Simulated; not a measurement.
# Which axis? Three views of Li₄MoO₅

Li₄MoO₅ (space group I4, No. 79), with a = 6.475 Å and c = 4.192 Å. Cell and atoms were relaxed with PBEsol.

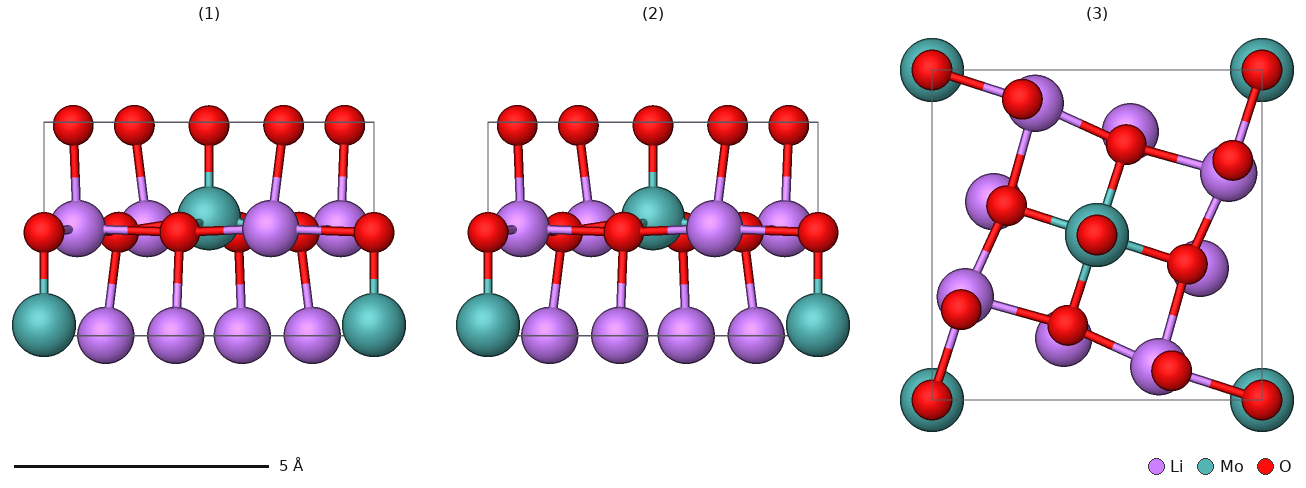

**Which panel looks down c?** Panel (3). Down c the outline of a tetragonal cell is a square, 6.48 Å on a side. The other two show rectangles of 6.48 by 4.19 Å.

Whether Li₄MoO₅ takes this structure at room conditions isn't tested here.

Measured cost: 38 s on 4 threads of Arm Neoverse V2, shared host (cell relaxation, PBEsol, Li4MoO5, 10 atoms, k-mesh 8×8×8, cutoff 420 eV).
